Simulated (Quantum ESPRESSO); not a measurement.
**CoIr: geometry relaxation (part 1 of 3)**

CoIr (2 atoms in the cell), computed with Kohn-Sham DFT of a periodic cell, PBEsol, GBRV 1.5 PBEsol, spin-polarised (Quantum ESPRESSO 7.5).

The structure derives from a Materials Project entry.

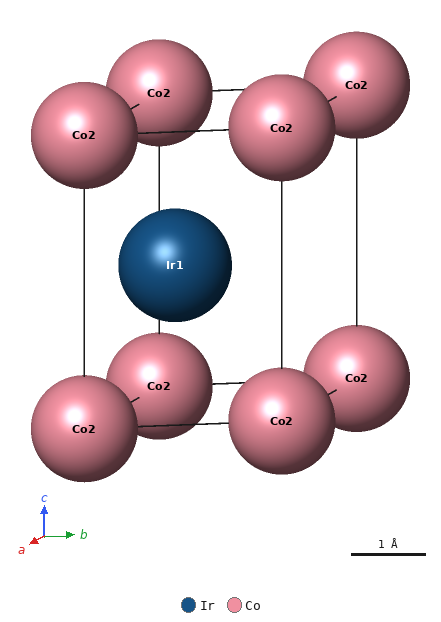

The input geometry (spheres-only view of the cell of the calculation, seen slightly off an axis; atoms are numbered from 1 in the order of the input).

Input file:
```
&CONTROL
  calculation = 'relax'
  prefix = 'pwscf'
  outdir = './tmp'
  pseudo_dir = './pseudo'
  tprnfor = .true.
  tstress = .true.
  disk_io = 'low'
  nstep = 40
  forc_conv_thr = 0.0004
  etot_conv_thr = 1d-05
/
&SYSTEM
  ibrav = 0
  nat = 2
  ntyp = 2
  ecutwfc = 56
  ecutrho = 448
  nbnd = 27
  occupations = 'smearing'
  smearing = 'fd'
  degauss = 0.00367493
  nspin = 2
  starting_magnetization(1) = 0.04
  starting_magnetization(2) = 0.1176
/
&ELECTRONS
  conv_thr = 4d-10
  electron_maxstep = 120
  mixing_beta = 0.3
/
&IONS
  ion_dynamics = 'bfgs'
/
ATOMIC_SPECIES
Ir   192.2170 ir_pbesol_v1.2.uspp.F.UPF
Co    58.9332 co_pbesol_v1.2.uspp.F.UPF
CELL_PARAMETERS angstrom
   2.6746398389   -0.0534927968    0.0000000000
  -1.3836460404    2.3430524449    0.0000000000
   0.0000000000    0.0000000000    4.1025210000
ATOMIC_POSITIONS angstrom
Ir     1.3218778793    0.7453556170    2.0512605000
Co     0.0000000000    0.0000000000    0.0000000000
K_POINTS automatic
6 6 4 0 0 0
```

Machine: 2 threads of AMD EPYC 7571, 64 GiB of memory available, shared host.

Command:
```bash
OMP_NUM_THREADS=1 mpirun -n 2 pw.x -nk 2 -in pw.in > pw.out
```

What the program printed:
```
This program is part of the open-source Quantum ESPRESSO suite
     for quantum simulation of materials; please cite
         "P. Giannozzi et al., J. Phys.:Condens. Matter 21 395502 (2009);
         "P. Giannozzi et al., J. Phys.:Condens. Matter 29 465901 (2017);
         "P. Giannozzi et al., J. Chem. Phys. 152 154105 (2020);
          URL
     in publications or presentations arising from this work. More details at

     Message from routine setup:
     using ibrav=0 with symmetry is DISCOURAGED, use correct ibrav instead

     K-points division:     npool     =       2
     Subspace diagonalization in iterative solution of the eigenvalue problem:
     a serial algorithm will be used

     G-vector sticks info
     --------------------
     sticks:   dense  smooth     PW     G-vecs:    dense   smooth      PW
     Sum         783     395    137                27419     9695    1965

     Using Slab Decomposition

     bravais-lattice index     =            0
     lattice parameter (alat)  =       5.0553  a.u.
     unit-cell volume          =     171.4490 (a.u.)^3
     number of atoms/cell      =            2
     number of atomic types    =            2
     number of electrons       =        32.00
     number of Kohn-Sham states=           27
     kinetic-energy cutoff     =      56.0000  Ry
     charge density cutoff     =     448.0000  Ry
     scf convergence threshold =      4.0E-10
     mixing beta               =       0.3000
     number of iterations used =            8  plain     mixing
     energy convergence thresh.=      1.0E-05
     force convergence thresh. =      4.0E-04
     Exchange-correlation= SLA  PW   PSX  PSC
                           (   1   4  10   8   0   0   0)
     nstep                     =           40

     celldm(1)=   5.055348  celldm(2)=   0.000000  celldm(3)=   0.000000
     celldm(4)=   0.000000  celldm(5)=   0.000000  celldm(6)=   0.000000

     crystal axes: (cart. coord. in units of alat)
               a(1) = (   0.999800  -0.019996   0.000000 )
               a(2) = (  -0.517217   0.875850   0.000000 )
               a(3) = (   0.000000   0.000000   1.533553 )

     reciprocal axes: (cart. coord. in units 2 pi/alat)
               b(1) = (  1.012154  0.597709 -0.000000 )
               b(2) = (  0.023108  1.155394 -0.000000 )
               b(3) = ( -0.000000 -0.000000  0.652081 )

     PseudoPot. # 1 for Ir read from file:
     ir_pbesol_v1.2.uspp.F.UPF
     Pseudo is Ultrasoft + core correction, Zval = 15.0
     Generated by new atomic code, or converted to UPF format
     Using radial grid of  983 points,  7 beta functions with:
                l(1) =   0
                l(2) =   0
                l(3) =   1
                l(4) =   1
                l(5) =   1
                l(6) =   2
                l(7) =   2
     Q(r) pseudized with  8 coefficients,  rinner =    1.400   1.400   1.400
                                                       1.400   1.400

     PseudoPot. # 2 for Co read from file:
     co_pbesol_v1.2.uspp.F.UPF
     Pseudo is Ultrasoft + core correction, Zval = 17.0
     Generated by new atomic code, or converted to UPF format
     Using radial grid of  863 points,  6 beta functions with:
                l(1) =   0
                l(2) =   0
                l(3) =   1
                l(4) =   1
                l(5) =   2
                l(6) =   2
     Q(r) pseudized with  8 coefficients,  rinner =    1.200   1.200   1.200
                                                       1.200   1.200

     atomic species   valence    mass     pseudopotential
     Ir               15.00   192.21700     Ir( 1.00)
     Co               17.00    58.93320     Co( 1.00)

     Starting magnetic structure
     atomic species   magnetization
     Ir              0.040
     Co              0.118

      2 Sym. Ops. (no inversion) found

   Cartesian axes

     site n.     atom                  positions (alat units)
         1        Ir     tau(   1) = (   0.4941277   0.2786194   0.7667763  )
         2        Co     tau(   2) = (   0.0000000   0.0000000   0.0000000  )

     number of k points=    60  Fermi-Dirac smearing, width (Ry)=  0.0037
                       cart. coord. in units 2pi/alat
        k(    1) = (   0.0000000   0.0000000   0.0000000), wk =   0.0069444
        k(    2) = (   0.0000000   0.0000000   0.1630202), wk =   0.0138889
        k(    3) = (   0.0000000   0.0000000  -0.3260403), wk =   0.0069444
        k(    4) = (   0.0038513   0.1925656   0.0000000), wk =   0.0138889
        k(    5) = (   0.0038513   0.1925656   0.1630202), wk =   0.0277778
        k(    6) = (   0.0038513   0.1925656  -0.3260403), wk =   0.0138889
        k(    7) = (   0.0077026   0.3851312   0.0000000), wk =   0.0138889
        k(    8) = (   0.0077026   0.3851312   0.1630202), wk =   0.0277778
        k(    9) = (   0.0077026   0.3851312  -0.3260403), wk =   0.0138889
        k(   10) = (  -0.0115539  -0.5776968   0.0000000), wk =   0.0069444
        k(   11) = (  -0.0115539  -0.5776968   0.1630202), wk =   0.0138889
        k(   12) = (  -0.0115539  -0.5776968  -0.3260403), wk =   0.0069444
        k(   13) = (   0.1686924   0.0996181   0.0000000), wk =   0.0138889
        k(   14) = (   0.1686924   0.0996181   0.1630202), wk =   0.0277778
        k(   15) = (   0.1686924   0.0996181  -0.3260403), wk =   0.0138889
        k(   16) = (   0.1725437   0.2921837   0.0000000), wk =   0.0138889
        k(   17) = (   0.1725437   0.2921837   0.1630202), wk =   0.0277778
        k(   18) = (   0.1725437   0.2921837  -0.3260403), wk =   0.0138889
        k(   19) = (   0.1763950   0.4847493   0.0000000), wk =   0.0138889
        k(   20) = (   0.1763950   0.4847493   0.1630202), wk =   0.0277778
        k(   21) = (   0.1763950   0.4847493  -0.3260403), wk =   0.0138889
        k(   22) = (   0.1571384  -0.4780787   0.0000000), wk =   0.0138889
        k(   23) = (   0.1571384  -0.4780787   0.1630202), wk =   0.0277778
        k(   24) = (   0.1571384  -0.4780787  -0.3260403), wk =   0.0138889
        k(   25) = (   0.1609897  -0.2855131   0.0000000), wk =   0.0138889
        k(   26) = (   0.1609897  -0.2855131   0.1630202), wk =   0.0277778
        k(   27) = (   0.1609897  -0.2855131  -0.3260403), wk =   0.0138889
        k(   28) = (   0.1648410  -0.0929475   0.0000000), wk =   0.0138889
        k(   29) = (   0.1648410  -0.0929475   0.1630202), wk =   0.0277778
        k(   30) = (   0.1648410  -0.0929475  -0.3260403), wk =   0.0138889
        k(   31) = (   0.3373847   0.1992363   0.0000000), wk =   0.0138889
        k(   32) = (   0.3373847   0.1992363   0.1630202), wk =   0.0277778
        k(   33) = (   0.3373847   0.1992363  -0.3260403), wk =   0.0138889
        k(   34) = (   0.3412360   0.3918019   0.0000000), wk =   0.0138889
        k(   35) = (   0.3412360   0.3918019   0.1630202), wk =   0.0277778
        k(   36) = (   0.3412360   0.3918019  -0.3260403), wk =   0.0138889
        k(   37) = (   0.3450873   0.5843675   0.0000000), wk =   0.0138889
        k(   38) = (   0.3450873   0.5843675   0.1630202), wk =   0.0277778
        k(   39) = (   0.3450873   0.5843675  -0.3260403), wk =   0.0138889
        k(   40) = (   0.3258308  -0.3784605   0.0000000), wk =   0.0138889
        k(   41) = (   0.3258308  -0.3784605   0.1630202), wk =   0.0277778
        k(   42) = (   0.3258308  -0.3784605  -0.3260403), wk =   0.0138889
        k(   43) = (   0.3296821  -0.1858949   0.0000000), wk =   0.0138889
        k(   44) = (   0.3296821  -0.1858949   0.1630202), wk =   0.0277778
        k(   45) = (   0.3296821  -0.1858949  -0.3260403), wk =   0.0138889
        k(   46) = (   0.3335334   0.0066707   0.0000000), wk =   0.0138889
        k(   47) = (   0.3335334   0.0066707   0.1630202), wk =   0.0277778
        k(   48) = (   0.3335334   0.0066707  -0.3260403), wk =   0.0138889
        k(   49) = (  -0.5060771  -0.2988544   0.0000000), wk =   0.0069444
        k(   50) = (  -0.5060771  -0.2988544   0.1630202), wk =   0.0138889
        k(   51) = (  -0.5060771  -0.2988544  -0.3260403), wk =   0.0069444
        k(   52) = (  -0.5022258  -0.1062888   0.0000000), wk =   0.0138889
        k(   53) = (  -0.5022258  -0.1062888   0.1630202), wk =   0.0277778
        k(   54) = (  -0.5022258  -0.1062888  -0.3260403), wk =   0.0138889
        k(   55) = (  -0.4983745   0.0862768   0.0000000), wk =   0.0138889
        k(   56) = (  -0.4983745   0.0862768   0.1630202), wk =   0.0277778
        k(   57) = (  -0.4983745   0.0862768  -0.3260403), wk =   0.0138889
        k(   58) = (  -0.5176310  -0.8765512   0.0000000), wk =   0.0069444
        k(   59) = (  -0.5176310  -0.8765512   0.1630202), wk =   0.0138889
        k(   60) = (  -0.5176310  -0.8765512  -0.3260403), wk =   0.0069444

     Dense  grid:    27419 G-vectors     FFT dimensions: (  36,  36,  54)

     Smooth grid:     9695 G-vectors     FFT dimensions: (  25,  25,  40)

     Check: negative core charge=   -0.000014
     Generating pointlists ...
     new r_m :   0.3934 (alat units)  1.9890 (a.u.) for type    1
     new r_m :   0.3934 (alat units)  1.9890 (a.u.) for type    2

     Initial potential from superposition of free atoms

     starting charge      30.5000, renormalised to      32.0000

     negative rho (up, down):  1.960E-01 1.809E-01
     Starting wfcs are   25 randomized atomic wfcs +    2 random wfcs

     Self-consistent Calculation

     iteration #  1     ecut=    56.00 Ry     beta= 0.30
     Davidson diagonalization with overlap
     ethr =  1.00E-02,  avg # of iterations =  5.7

     negative rho (up, down):  1.810E-01 1.676E-01

     total energy              =    -478.25378782 Ry
     estimated scf accuracy    <       7.08493404 Ry

     total magnetization       =     1.68 Bohr mag/cell
     absolute magnetization    =     1.73 Bohr mag/cell

     iteration #  2     ecut=    56.00 Ry     beta= 0.30
     Davidson diagonalization with overlap
     ethr =  1.00E-02,  avg # of iterations =  2.0

     negative rho (up, down):  1.717E-01 1.597E-01

     total energy              =    -478.84782456 Ry
     estimated scf accuracy    <      12.27546585 Ry

     total magnetization       =     0.21 Bohr mag/cell
     absolute magnetization    =     0.27 Bohr mag/cell

     iteration #  3     ecut=    56.00 Ry     beta= 0.30
     Davidson diagonalization with overlap
     ethr =  1.00E-02,  avg # of iterations =  1.2

     negative rho (up, down):  1.670E-01 1.553E-01

     total energy              =    -479.83921515 Ry
     estimated scf accuracy    <       0.76234441 Ry

     total magnetization       =     2.16 Bohr mag/cell
     absolute magnetization    =     2.26 Bohr mag/cell

     iteration #  4     ecut=    56.00 Ry     beta= 0.30
     Davidson diagonalization with overlap
     ethr =  2.38E-03,  avg # of iterations =  2.3

     negative rho (up, down):  1.635E-01 1.511E-01

     total energy              =    -479.87331472 Ry
     estimated scf accuracy    <       0.29770184 Ry

     total magnetization       =     1.55 Bohr mag/cell
     absolute magnetization    =     1.67 Bohr mag/cell

     iteration #  5     ecut=    56.00 Ry     beta= 0.30
     Davidson diagonalization with overlap
     ethr =  9.30E-04,  avg # of iterations =  2.7

     negative rho (up, down):  1.628E-01 1.500E-01

     total energy              =    -479.90710710 Ry
     estimated scf accuracy    <       0.45078045 Ry

     total magnetization       =     2.24 Bohr mag/cell
     absolute magnetization    =     2.36 Bohr mag/cell

     iteration #  6     ecut=    56.00 Ry     beta= 0.30
     Davidson diagonalization with overlap
     ethr =  9.30E-04,  avg # of iterations =  1.1

     negative rho (up, down):  1.628E-01 1.500E-01

     total energy              =    -479.92610276 Ry
     estimated scf accuracy    <       0.00942118 Ry

     total magnetization       =     2.02 Bohr mag/cell
     absolute magnetization    =     2.16 Bohr mag/cell

     iteration #  7     ecut=    56.00 Ry     beta= 0.30
     Davidson diagonalization with overlap
     ethr =  2.94E-05,  avg # of iterations =  1.4

     negative rho (up, down):  1.633E-01 1.493E-01

     total energy              =    -479.92539960 Ry
     estimated scf accuracy    <       0.00848616 Ry

     total magnetization       =     2.02 Bohr mag/cell
     absolute magnetization    =     2.16 Bohr mag/cell

     iteration #  8     ecut=    56.00 Ry     beta= 0.30
     Davidson diagonalization with overlap
     ethr =  2.65E-05,  avg # of iterations =  1.0

     negative rho (up, down):  1.635E-01 1.481E-01

     total energy              =    -479.92597616 Ry
     estimated scf accuracy    <       0.00252750 Ry

     total magnetization       =     2.00 Bohr mag/cell
     absolute magnetization    =     2.15 Bohr mag/cell

     iteration #  9     ecut=    56.00 Ry     beta= 0.30
     Davidson diagonalization with overlap
     ethr =  7.90E-06,  avg # of iterations =  1.0

     negative rho (up, down):  1.636E-01 1.480E-01

     total energy              =    -479.92690416 Ry
     estimated scf accuracy    <       0.00392601 Ry

     total magnetization       =     2.10 Bohr mag/cell
     absolute magnetization    =     2.27 Bohr mag/cell

     iteration # 10     ecut=    56.00 Ry     beta= 0.30
     Davidson diagonalization with overlap
     ethr =  7.90E-06,  avg # of iterations =  1.0

     negative rho (up, down):  1.640E-01 1.476E-01

     total energy              =    -479.92627418 Ry
     estimated scf accuracy    <       0.00917722 Ry

     total magnetization       =     2.12 Bohr mag/cell
     absolute magnetization    =     2.29 Bohr mag/cell

     iteration # 11     ecut=    56.00 Ry     beta= 0.30
     Davidson diagonalization with overlap
     ethr =  7.90E-06,  avg # of iterations =  1.0

     negative rho (up, down):  1.643E-01 1.475E-01

     total energy              =    -479.92652745 Ry
     estimated scf accuracy    <       0.00055457 Ry

     total magnetization       =     2.13 Bohr mag/cell
     absolute magnetization    =     2.31 Bohr mag/cell

     iteration # 12     ecut=    56.00 Ry     beta= 0.30
     Davidson diagonalization with overlap
     ethr =  1.73E-06,  avg # of iterations =  1.2

     negative rho (up, down):  1.644E-01 1.474E-01

     total energy              =    -479.92656444 Ry
     estimated scf accuracy    <       0.00012468 Ry

     total magnetization       =     2.13 Bohr mag/cell
     absolute magnetization    =     2.32 Bohr mag/cell

     iteration # 13     ecut=    56.00 Ry     beta= 0.30
     Davidson diagonalization with overlap
     ethr =  3.90E-07,  avg # of iterations =  1.0

     negative rho (up, down):  1.646E-01 1.472E-01

     total energy              =    -479.92657499 Ry
     estimated scf accuracy    <       0.00001233 Ry

     total magnetization       =     2.13 Bohr mag/cell
     absolute magnetization    =     2.32 Bohr mag/cell

     iteration # 14     ecut=    56.00 Ry     beta= 0.30
     Davidson diagonalization with overlap
     ethr =  3.85E-08,  avg # of iterations =  1.5

     negative rho (up, down):  1.647E-01 1.471E-01

     total energy              =    -479.92657798 Ry
     estimated scf accuracy    <       0.00000182 Ry

     total magnetization       =     2.14 Bohr mag/cell
     absolute magnetization    =     2.33 Bohr mag/cell

     iteration # 15     ecut=    56.00 Ry     beta= 0.30
     Davidson diagonalization with overlap
     ethr =  5.70E-09,  avg # of iterations =  1.4

     negative rho (up, down):  1.647E-01 1.470E-01

     total energy              =    -479.92657894 Ry
     estimated scf accuracy    <       0.00000911 Ry

     total magnetization       =     2.14 Bohr mag/cell
     absolute magnetization    =     2.34 Bohr mag/cell
```

The PBEsol relaxation behind this (2 atoms in its input) took 6.2 min (wall time) on 2 MPI ranks of AMD EPYC 7571. The machine was shared with other jobs.
